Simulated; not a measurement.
Consider LuZn.

The calculation's input:

```
crystal:
  lattice:
    - [3.3794959647, 0.0, 0.0]
    - [0.0, 3.3794959647, 0.0]
    - [0.0, 0.0, 3.3794959647]
  atoms:
    - { symbol: Lu, position: [0.0, 0.0, 0.0] }
    - { symbol: Zn, position: [0.5, 0.5, 0.5] }
basis:
  ecutwfc: 420
kpoints:
  mp_grid: { grid: [12, 12, 12] }
hamiltonian:
  xc: lda
scf:
  occupations: { method: gaussian, width: 0.1 }
output:
  forces: true
  stress: true
  eigenvalues: true
  write_density: true
  write_potential: true
  elf: true
  volumetric_format: npy
relax:
  adjacent_minimum: "off"
  f_tol: 0.005
  max_steps: 80
  cell: { stress_tol: 0.05 }
```

Command:

```sh
dft run input.yaml --threads 1 --pin off --max-ram 2560MiB --backend cpu --events-out ev --progress --plain --runs-dir out
```

Below, planes, directions and counts refer to the conventional cell (a = 3.38 Å, b = 3.38 Å, c = 3.38 Å, α = 90.00°, β = 90.00°, γ = 90.00°).

The fields are those of the relaxed geometry.

Space group Pm-3m; computed without spin polarisation.

Theory: DFT LDA, scalar-relativistic, plane waves, PAW.

Question: What can the converged valence pseudo-density and electron localisation function tell about the bonding?

Answer: Lu–Zn (2.93 Å): the density is about 0.19 e/Å³ at the midpoint; the ELF is about 0.20 at the midpoint: no localised pair shows between them.

Question: Does the calculation make it a metal, or give it a gap?

Answer: It is gapless in this calculation (a metal or semimetal).

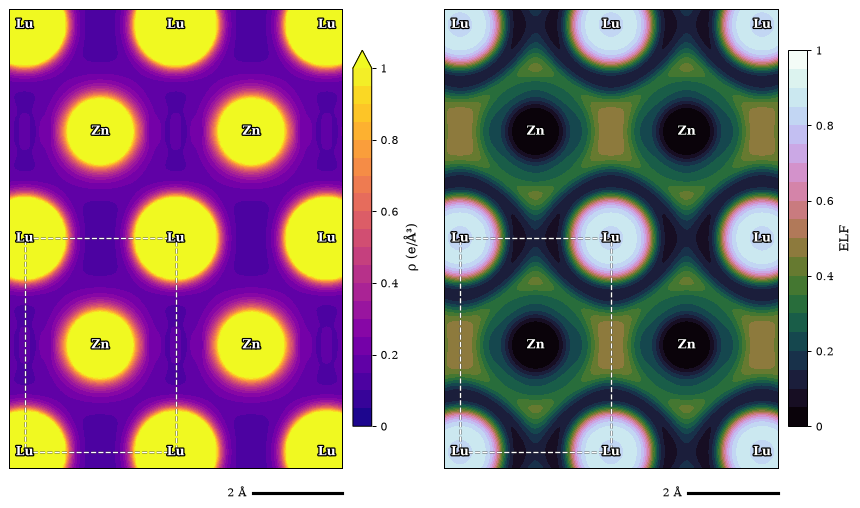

Computed valence pseudo-density and electron localisation function on the (11̄0) plane of the conventional cell, in this order. 

In a PAW calculation such maps are meaningful between the atoms, not at the nuclei.

Run time: the LDA cell relaxation behind this (2 atoms in its input) took 6 s of wall time on one thread of Intel Xeon 6975P-C (Granite Rapids). The host was shared with other jobs. The program was a development build.
